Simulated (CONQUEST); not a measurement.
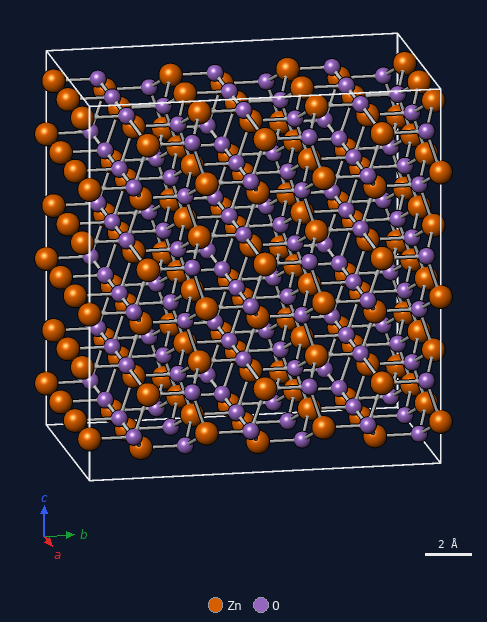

Fig. 1: The structure (ball-and-stick view of the cell of the calculation, seen slightly off an axis).

# ZnO: converge calculation

ZnO (P6₃mc, 216 atoms in the cell), computed with Kohn-Sham DFT of a periodic cell, LDA, PseudoDojo NC LDA, no spin polarisation (CONQUEST 1.3).

The structure derives from an entry of the Crystallography Open Database. It belongs to a series of runs on one base structure; here: supercell = 3.

**The input**
```
IO.Title ZnO
IO.Coordinates coords.dat
IO.FractionalAtomicCoords T
IO.Iprint 2
IO.Iprint_init 1
General.NumberOfSpecies 2
General.PseudopotentialType hamann
AtomMove.TypeOfRun static
AtomMove.FullStress T
Grid.GridCutoff 150
DM.SolutionMethod diagon
Diag.MPMesh T
Diag.GammaCentred T
Diag.MPMeshX 1
Diag.MPMeshY 1
Diag.MPMeshZ 1
Diag.kT 0.00183747
minE.SCTolerance 1e-6
SC.MaxIters 100
IO.AtomChargeOutput T
SC.KerkerPreCondition T
SC.KerkerFactor 0.3
SC.LinearMixingFactor 0.3
%block ChemicalSpeciesLabel
1 65.390 Zn
2 16.000 O
%endblock
```

Launch command:
```bash
OMP_NUM_THREADS=1 Conquest
```

**Output**
```
Simulation cell dimensions:    18.4209 a0 x    29.5121 a0 x    31.9059 a0

      Atomic coordinates (a0)
         Atom         X         Y         Z  Species
            1    0.0000    0.0000    3.5451        1
            2    0.0000    0.0000   14.1804        1
            3    0.0000    0.0000   24.8157        1
            4    0.0000    9.8374    3.5451        1
            5    0.0000    9.8374   14.1804        1
            6    0.0000    9.8374   24.8157        1
            7    0.0000   19.6747    3.5451        1
            8    0.0000   19.6747   14.1804        1
            9    0.0000   19.6747   24.8157        1
           10    3.0702    0.0000    8.8628        1
           11    3.0702    0.0000   19.4981        1
           12    3.0702    0.0000   30.1334        1
           13    3.0702    9.8374    8.8628        1
           14    3.0702    9.8374   19.4981        1
           15    3.0702    9.8374   30.1334        1
           16    3.0702   19.6747    8.8628        1
           17    3.0702   19.6747   19.4981        1
           18    3.0702   19.6747   30.1334        1
           19    6.1403    0.0000    3.5451        1
           20    6.1403    0.0000   14.1804        1
           21    6.1403    0.0000   24.8157        1
           22    6.1403    9.8374    3.5451        1
           23    6.1403    9.8374   14.1804        1
           24    6.1403    9.8374   24.8157        1
           25    6.1403   19.6747    3.5451        1
           26    6.1403   19.6747   14.1804        1
           27    6.1403   19.6747   24.8157        1
           28    9.2105    0.0000    8.8628        1
           29    9.2105    0.0000   19.4981        1
           30    9.2105    0.0000   30.1334        1
           31    9.2105    9.8374    8.8628        1
           32    9.2105    9.8374   19.4981        1
           33    9.2105    9.8374   30.1334        1
           34    9.2105   19.6747    8.8628        1
           35    9.2105   19.6747   19.4981        1
           36    9.2105   19.6747   30.1334        1
           37   12.2806    0.0000    3.5451        1
           38   12.2806    0.0000   14.1804        1
           39   12.2806    0.0000   24.8157        1
           40   12.2806    9.8374    3.5451        1
           41   12.2806    9.8374   14.1804        1
           42   12.2806    9.8374   24.8157        1
           43   12.2806   19.6747    3.5451        1
           44   12.2806   19.6747   14.1804        1
           45   12.2806   19.6747   24.8157        1
           46   15.3508    0.0000    8.8628        1
           47   15.3508    0.0000   19.4981        1
           48   15.3508    0.0000   30.1334        1
           49   15.3508    9.8374    8.8628        1
           50   15.3508    9.8374   19.4981        1
           51   15.3508    9.8374   30.1334        1
           52   15.3508   19.6747    8.8628        1
           53   15.3508   19.6747   19.4981        1
           54   15.3508   19.6747   30.1334        1
           55    0.0000    4.9187    7.0902        1
           56    0.0000    4.9187   17.7255        1
           57    0.0000    4.9187   28.3608        1
           58    0.0000   14.7560    7.0902        1
           59    0.0000   14.7560   17.7255        1
           60    0.0000   14.7560   28.3608        1
           61    0.0000   24.5934    7.0902        1
           62    0.0000   24.5934   17.7255        1
           63    0.0000   24.5934   28.3608        1
           64    3.0702    4.9187    1.7726        1
           65    3.0702    4.9187   12.4079        1
           66    3.0702    4.9187   23.0432        1
           67    3.0702   14.7560    1.7726        1
           68    3.0702   14.7560   12.4079        1
           69    3.0702   14.7560   23.0432        1
           70    3.0702   24.5934    1.7726        1
           71    3.0702   24.5934   12.4079        1
           72    3.0702   24.5934   23.0432        1
           73    6.1403    4.9187    7.0902        1
           74    6.1403    4.9187   17.7255        1
           75    6.1403    4.9187   28.3608        1
           76    6.1403   14.7560    7.0902        1
           77    6.1403   14.7560   17.7255        1
           78    6.1403   14.7560   28.3608        1
           79    6.1403   24.5934    7.0902        1
           80    6.1403   24.5934   17.7255        1
           81    6.1403   24.5934   28.3608        1
           82    9.2105    4.9187    1.7726        1
           83    9.2105    4.9187   12.4079        1
           84    9.2105    4.9187   23.0432        1
           85    9.2105   14.7560    1.7726        1
           86    9.2105   14.7560   12.4079        1
           87    9.2105   14.7560   23.0432        1
           88    9.2105   24.5934    1.7726        1
           89    9.2105   24.5934   12.4079        1
           90    9.2105   24.5934   23.0432        1
           91   12.2806    4.9187    7.0902        1
           92   12.2806    4.9187   17.7255        1
           93   12.2806    4.9187   28.3608        1
           94   12.2806   14.7560    7.0902        1
           95   12.2806   14.7560   17.7255        1
           96   12.2806   14.7560   28.3608        1
           97   12.2806   24.5934    7.0902        1
           98   12.2806   24.5934   17.7255        1
           99   12.2806   24.5934   28.3608        1
          100   15.3508    4.9187    1.7726        1
          101   15.3508    4.9187   12.4079        1
          102   15.3508    4.9187   23.0432        1
          103   15.3508   14.7560    1.7726        1
          104   15.3508   14.7560   12.4079        1
          105   15.3508   14.7560   23.0432        1
          106   15.3508   24.5934    1.7726        1
          107   15.3508   24.5934   12.4079        1
          108   15.3508   24.5934   23.0432        1
          109    0.0000    8.6471    7.0902        2
          110    0.0000    8.6471   17.7255        2
          111    0.0000    8.6471   28.3608        2
          112    0.0000   18.4845    7.0902        2
          113    0.0000   18.4845   17.7255        2
          114    0.0000   18.4845   28.3608        2
          115    0.0000   28.3219    7.0902        2
          116    0.0000   28.3219   17.7255        2
          117    0.0000   28.3219   28.3608        2
          118    3.0702    8.6471    1.7726        2
          119    3.0702    8.6471   12.4079        2
          120    3.0702    8.6471   23.0432        2
          121    3.0702   18.4845    1.7726        2
          122    3.0702   18.4845   12.4079        2
          123    3.0702   18.4845   23.0432        2
          124    3.0702   28.3219    1.7726        2
          125    3.0702   28.3219   12.4079        2
          126    3.0702   28.3219   23.0432        2
          127    6.1403    8.6471    7.0902        2
          128    6.1403    8.6471   17.7255        2
          129    6.1403    8.6471   28.3608        2
          130    6.1403   18.4845    7.0902        2
          131    6.1403   18.4845   17.7255        2
          132    6.1403   18.4845   28.3608        2
          133    6.1403   28.3219    7.0902        2
          134    6.1403   28.3219   17.7255        2
          135    6.1403   28.3219   28.3608        2
          136    9.2105    8.6471    1.7726        2
          137    9.2105    8.6471   12.4079        2
          138    9.2105    8.6471   23.0432        2
          139    9.2105   18.4845    1.7726        2
          140    9.2105   18.4845   12.4079        2
          141    9.2105   18.4845   23.0432        2
          142    9.2105   28.3219    1.7726        2
          143    9.2105   28.3219   12.4079        2
          144    9.2105   28.3219   23.0432        2
          145   12.2806    8.6471    7.0902        2
          146   12.2806    8.6471   17.7255        2
          147   12.2806    8.6471   28.3608        2
          148   12.2806   18.4845    7.0902        2
          149   12.2806   18.4845   17.7255        2
          150   12.2806   18.4845   28.3608        2
          151   12.2806   28.3219    7.0902        2
          152   12.2806   28.3219   17.7255        2
          153   12.2806   28.3219   28.3608        2
          154   15.3508    8.6471    1.7726        2
          155   15.3508    8.6471   12.4079        2
          156   15.3508    8.6471   23.0432        2
          157   15.3508   18.4845    1.7726        2
          158   15.3508   18.4845   12.4079        2
          159   15.3508   18.4845   23.0432        2
          160   15.3508   28.3219    1.7726        2
          161   15.3508   28.3219   12.4079        2
          162   15.3508   28.3219   23.0432        2
          163    0.0000    3.7285    3.5451        2
          164    0.0000    3.7285   14.1804        2
          165    0.0000    3.7285   24.8157        2
          166    0.0000   13.5658    3.5451        2
          167    0.0000   13.5658   14.1804        2
          168    0.0000   13.5658   24.8157        2
          169    0.0000   23.4032    3.5451        2
          170    0.0000   23.4032   14.1804        2
          171    0.0000   23.4032   24.8157        2
          172    3.0702    3.7285    8.8628        2
          173    3.0702    3.7285   19.4981        2
          174    3.0702    3.7285   30.1334        2
          175    3.0702   13.5658    8.8628        2
          176    3.0702   13.5658   19.4981        2
          177    3.0702   13.5658   30.1334        2
          178    3.0702   23.4032    8.8628        2
          179    3.0702   23.4032   19.4981        2
          180    3.0702   23.4032   30.1334        2
          181    6.1403    3.7285    3.5451        2
          182    6.1403    3.7285   14.1804        2
          183    6.1403    3.7285   24.8157        2
          184    6.1403   13.5658    3.5451        2
          185    6.1403   13.5658   14.1804        2
          186    6.1403   13.5658   24.8157        2
          187    6.1403   23.4032    3.5451        2
          188    6.1403   23.4032   14.1804        2
          189    6.1403   23.4032   24.8157        2
          190    9.2105    3.7285    8.8628        2
          191    9.2105    3.7285   19.4981        2
          192    9.2105    3.7285   30.1334        2
          193    9.2105   13.5658    8.8628        2
          194    9.2105   13.5658   19.4981        2
          195    9.2105   13.5658   30.1334        2
          196    9.2105   23.4032    8.8628        2
          197    9.2105   23.4032   19.4981        2
          198    9.2105   23.4032   30.1334        2
          199   12.2806    3.7285    3.5451        2
          200   12.2806    3.7285   14.1804        2
          201   12.2806    3.7285   24.8157        2
          202   12.2806   13.5658    3.5451        2
          203   12.2806   13.5658   14.1804        2
          204   12.2806   13.5658   24.8157        2
          205   12.2806   23.4032    3.5451        2
          206   12.2806   23.4032   14.1804        2
          207   12.2806   23.4032   24.8157        2
          208   15.3508    3.7285    8.8628        2
          209   15.3508    3.7285   19.4981        2
          210   15.3508    3.7285   30.1334        2
          211   15.3508   13.5658    8.8628        2
          212   15.3508   13.5658   19.4981        2
          213   15.3508   13.5658   30.1334        2
          214   15.3508   23.4032    8.8628        2
          215   15.3508   23.4032   19.4981        2
          216   15.3508   23.4032   30.1334        2

         Monkhorst-Pack mesh:   1 x   1 x   1 gamma-centred
        This calculation includes non-local pseudopotentials,
         with a maximum core radius of      6.17873674

    Job title: ZnO
    Job to be run: static calculation

    Ground state search:
      Support functions represented with PAO basis
      1:1 PAO to SF mapping
      Non-spin-polarised electrons
      Solving for the K matrix using diagonalisation
      Using Fermi-Dirac smearing

    Integration grid size:    108 x  180 x  180

    Integration grid spacing:  0.171 a0 x 0.164 a0 x 0.177 a0

    Number of species:  2
    --------------------------------------------------------
    |   #  mass (au)  Charge (e)  SF Rad (a0)  NSF  Label  |
    --------------------------------------------------------
    |   1     65.390      20.000        6.381   10  Zn     |
    |   2     16.000       6.000        5.140    4  O      |
    --------------------------------------------------------
          SCF tolerance:                 0.00000100
          SCF iterations:               100

    LibXC version:  6. 2. 2
    Using the LDA functional Slater exchange
    Using the LDA functional Perdew & Wang

           radial cut-off to be used is taken to be max PAO cut-off radius for this species:    6.178737

           greatest ang. mom. for making density from PAOs:  2

           radial cut-off to be used is taken to be max PAO cut-off radius for this species:    4.856058

           greatest ang. mom. for making density from PAOs:  1
    Minimum blocs/proc is    54675. Maximum blocs/proc is    54675
    set_atom_dens: In set_atomic_density, electrons :    2808.000000000000
 matrix_size & matrix_size_padH =         1512        1512

    Screened ion int: energy:  -20903.431192950968 Ha

    new_SC_potl: Starting.  Tolerance:  0.10000E-05

    PulayMixSC: Starting Pulay mixing, A_up =  0.300 A_dn =  0.300
    PulayMixSC: Spin non-polarised calculation.
    PulayMixSC: with Kerker preconditioning, q0 =  0.300
          Harris-Foulkes Energy            :    -24345.877019560812187 Ha
          (TS=0 as O(N) or entropic contribution is negligible)
          DFT Total Energy                 :    -24314.843013976900693 Ha
          Total number of electrons        :      2808.000000000388809
    PulayMixSC: Pulay iteration     1 residual:              0.99279E-03
          Harris-Foulkes Energy            :    -24339.342281023142277 Ha
          (TS=0 as O(N) or entropic contribution is negligible)
          DFT Total Energy                 :    -24319.803259131142113 Ha
          Total number of electrons        :      2808.000085179533016
    PulayMixSC: Pulay iteration     2 residual:              0.76181E-03
          Harris-Foulkes Energy            :    -24328.970371352694201 Ha
          GroundState Energy (E-(1/2)TS)   :    -24328.974788211056875 Ha
          Free Energy (E-TS)               :    -24328.979205069415912 Ha
          DFT Total Energy                 :    -24328.377907613161369 Ha
          Total number of electrons        :      2808.000306228343106
    PulayMixSC: Pulay iteration     3 residual:              0.17197E-03
          Harris-Foulkes Energy            :    -24328.670701445989835 Ha
          GroundState Energy (E-(1/2)TS)   :    -24328.675154692959040 Ha
          Free Energy (E-TS)               :    -24328.679607939931884 Ha
          DFT Total Energy                 :    -24328.498340301186545 Ha
          Total number of electrons        :      2808.000227618384997
    PulayMixSC: Pulay iteration     4 residual:              0.73843E-04
          Harris-Foulkes Energy            :    -24328.614254759435426 Ha
          GroundState Energy (E-(1/2)TS)   :    -24328.618712850256998 Ha
          Free Energy (E-TS)               :    -24328.623170941082208 Ha
          DFT Total Energy                 :    -24328.535360553512874 Ha
          Total number of electrons        :      2808.000226271663905
    PulayMixSC: Pulay iteration     5 residual:              0.57879E-04
          Harris-Foulkes Energy            :    -24328.572310754931095 Ha
          GroundState Energy (E-(1/2)TS)   :    -24328.576778599352110 Ha
          Free Energy (E-TS)               :    -24328.581246443773125 Ha
          DFT Total Energy                 :    -24328.564230191110255 Ha
          Total number of electrons        :      2808.000258190446402
    PulayMixSC: Pulay iteration     6 residual:              0.19691E-04
          Harris-Foulkes Energy            :    -24328.573377467451792 Ha
          GroundState Energy (E-(1/2)TS)   :    -24328.577842468494055 Ha
          Free Energy (E-TS)               :    -24328.582307469532680 Ha
          DFT Total Energy                 :    -24328.565074911926786 Ha
          Total number of electrons        :      2808.000242956867623
    PulayMixSC: Pulay iteration     7 residual:              0.19806E-04
          Harris-Foulkes Energy            :    -24328.568339542871399 Ha
          GroundState Energy (E-(1/2)TS)   :    -24328.572802931736078 Ha
          Free Energy (E-TS)               :    -24328.577266320600756 Ha
          DFT Total Energy                 :    -24328.568157455454639 Ha
          Total number of electrons        :      2808.000242033049290
    PulayMixSC: Pulay iteration     8 residual:              0.35983E-05
          Harris-Foulkes Energy            :    -24328.568294457985758 Ha
          GroundState Energy (E-(1/2)TS)   :    -24328.572757451231155 Ha
          Free Energy (E-TS)               :    -24328.577220444476552 Ha
          DFT Total Energy                 :    -24328.568157876426994 Ha
          Total number of electrons        :      2808.000243113485340
    PulayMixSC: Pulay iteration     9 residual:              0.29830E-05
          Harris-Foulkes Energy            :    -24328.568166236793331 Ha
          GroundState Energy (E-(1/2)TS)   :    -24328.572627551024198 Ha
          Free Energy (E-TS)               :    -24328.577088865251426 Ha
          DFT Total Energy                 :    -24328.568166526842106 Ha
          Total number of electrons        :      2808.000246065872034
    PulayMixSC: Pulay iteration    10 residual:              0.82106E-06
    PulayMixSC: Reached SCF tolerance of  0.82106E-06 after     10 iterations
      | Number of electrons      =      2808.000246
      |* band energy as 2Tr[K.H] =     -3720.873272757483392 Ha
      |  screened ion-ion energy =    -20903.431192950967670 Ha
      |  Ha correction           =       -90.092235840779793 Ha
      |  XC correction           =       385.831689509454463 Ha
      | GS Energy as E-(1/2)TS   =    -24328.572627551024198 Ha
      | Free Energy as E-TS      =    -24328.577088865251426 Ha
      |* Harris-Foulkes energy   =    -24328.568166236793331 Ha
      |* DFT total energy        =    -24328.568166526842106 Ha
      |  estimated accuracy      =         0.000000290048774 Ha

    force: Maximum force :        0.00369525(Ha/a0) on atom        59 in z direction
    force: Force Residual:        0.00332547 Ha/a0
    force: Total stress:        -12.83873404     0.00000226    -0.00000009 GPa
                            -0.00000096   -13.51064407    -0.00000000
                            -0.00000000    -0.00000000   -12.24045699
    force: Average pressure:     12.86327837 GPa

    force: Finished force
    get_E_and_F: Change in energy during last step of electronic optimisation:  0.12822E-03

    BIBLIOGRAPHY: Please consider citing the following references in the conquest.bib file

    CONQUEST:         Bowler2002pt, Miyazaki2004, Nakata2020
    Basis:            Bowler2019
    DM:               Bowler:2006xr
    Pseudopotentials: Hamann2013, Bowler2019
    XC references from LibXC:
      P. A. M. Dirac.,  Math. Proc. Cambridge Philos. Soc. 26, 376 (1930)
```

**Key numbers**

| quantity | value |
| --- | --- |
| outcome | converged |
| space group (tolerance 0.01 Å) | P6₃mc (186) |
| electrons treated | 2808 |
| free energy | −662014.3080 eV |
| Fermi energy of the self-consistent step | −2.627 eV |
| gap on the k-point mesh | 1.60 eV |
| pressure | 12.86 GPa |
| hardware | 1 thread of AMD EPYC (Zen 3), 24 GiB of memory available, shared host |
| wall time | 9.1 min |
| peak memory | 11 GiB |

**Notes**

Settings chosen away from the usual ones: supercell = 3. The settings depart from the standard set-up of this series, which can bear on the numbers. Points of doubt noted for this run: small atomic basis.
